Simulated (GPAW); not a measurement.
CdCl2 (R-3m), Cl K edge of atom 2, with 3 Cd at 2.66 Å (pyramidal, site symmetry 3m). Method: GPAW, LDA, full core hole (charged cell), 9-atom cell with 6.2 Å between holes, 3×4×4 k points, dipole transitions, Gaussian full width 0.9 eV up to 4 eV, rising linearly to 3.5 eV at 25 eV.

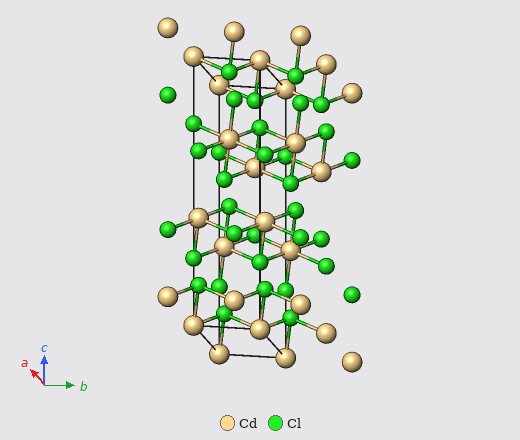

The structure (cadmium orange, chlorine green). Bonds to atoms that aren't drawn are left out. 2×2×1 conventional cells are drawn. Some periodic images of atoms are drawn too.

```
Cd Cl
1.0
     1.92500    1.11140    5.82000
    -1.92500    1.11140    5.82000
     0.00000   -2.22280    5.82000
Cd Cl
1 2
Direct
  0.00000 0.00000 0.00000
  0.75000 0.75000 0.75000
  0.25000 0.25000 0.25000
```

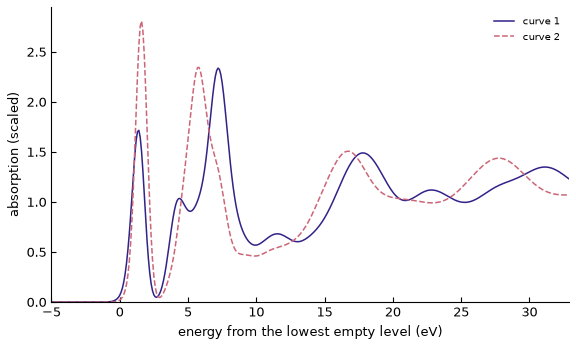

Energy from the lowest empty level; a common scale on which the isotropic spectrum has a mean of 1 over the first 20 eV.

The database entry behind the starting cell has ideal inner coordinates that were not refined, so it need not match the best structure at ambient conditions.

Question: The curves are for the electric vector along different Cartesian axes of the cell as given, averaged over the symmetry-equivalent atoms. Which is which?

Curve 1: along z (c), main maxima 1.4 eV (1.72), 7.2 eV (2.34) and 17.8 eV (1.49). Curve 2: along x (⊥ c) (the other in-plane axis gives the same curve within 3 %), main maxima 1.6 eV (2.81), 5.8 eV (2.35) and 16.7 eV (1.51). A K edge sees empty p states on the absorber. Each direction probes the empty orbitals that point along it. The holes are only 6.2 Å apart, so the shape is probably not converged with cell size; no larger cell was run here. The mesh is coarse (0.36 Å⁻¹ between points), so small maxima may be mesh ripples.

Wall times of the underlying runs (GPAW, LDA, CdCl2, cutoff 430 eV), all on 4 MPI ranks of Intel Xeon Platinum 8488C (Sapphire Rapids), shared host:

| run | atoms | k-mesh | spectrum's k-mesh | empty bands | core hole | wall time |
| --- | --- | --- | --- | --- | --- | --- |
| SCF | 3 | 8×8×8 | – | – | – | 25 s |
| core-level spectrum | 9 | 3×3×3 | 3×4×4 | 136 | FCH | 60 s |

[Banner, clock and machine lines of the logs are left out without a mark of their own.]

[Logs are printed without paths, hosts, clocks, repeated set-up lines and the standing remarks that a program may print on its own settings, such as how far it seeks lower states.]

[Hosts, paths, dates, database ids (printed as entryN), source tags and the programs' standing remarks are cut or masked in the printed files.]

[Lists of maxima count a maximum above −3 eV only where it reaches 4 % of the highest in the window and stands out from its surroundings by 2 % of it (1.5 % where it reaches 55 %); shoulders and weaker maxima are passed over, and of the rest the first, up to two pre-edge ones and the few strongest are named.]
